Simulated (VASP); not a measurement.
# Bi₂Se₃ and Bi₂Te₃ side by side

Bi₂Se₃ and Bi₂Te₃ in one structure type (R3̄m), both from a TB-mBJ calculation by VASP. They differ in one element alone, Se and Te, which stand in one column of the periodic table. Each panel has its zero at its own valence-band top.

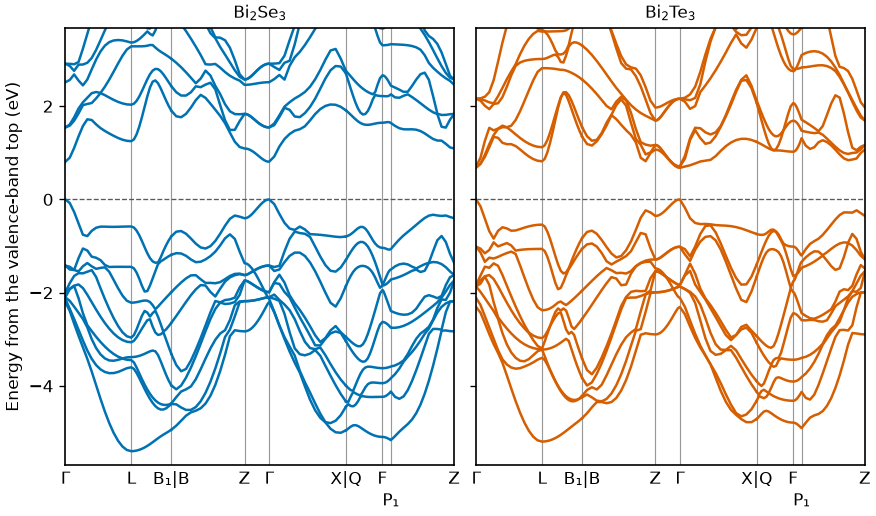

| compound | a (Å) | gap on the path (eV) | kind | valence top | conduction bottom |
| --- | --- | --- | --- | --- | --- |
| Bi₂Se₃ | 4.13 | 0.81 | direct | Γ | Γ |
| Bi₂Te₃ | 4.39 | 0.68 | direct | Γ | Γ |

From Bi₂Se₃ to Bi₂Te₃ the gap falls, from 0.81 to 0.68 eV. Both gaps are direct on this path. Spin–orbit coupling is left out, which matters most for the heaviest of them.

Measured cost of the runs behind these results (VASP, SCF and bands, TB-mBJ, 5 atoms, cutoff 400 eV), on shared hosts:

| formula | k-mesh | hardware | wall time |
| --- | --- | --- | --- |
| Bi2Se3 | 6×6×6 | 4 MPI ranks of Intel Xeon 6975P-C (Granite Rapids) | 7.3 min |
| Bi2Te3 | 4×4×4 | 8 MPI ranks of AMD EPYC 7R43 (Zen 3) | 10 min |
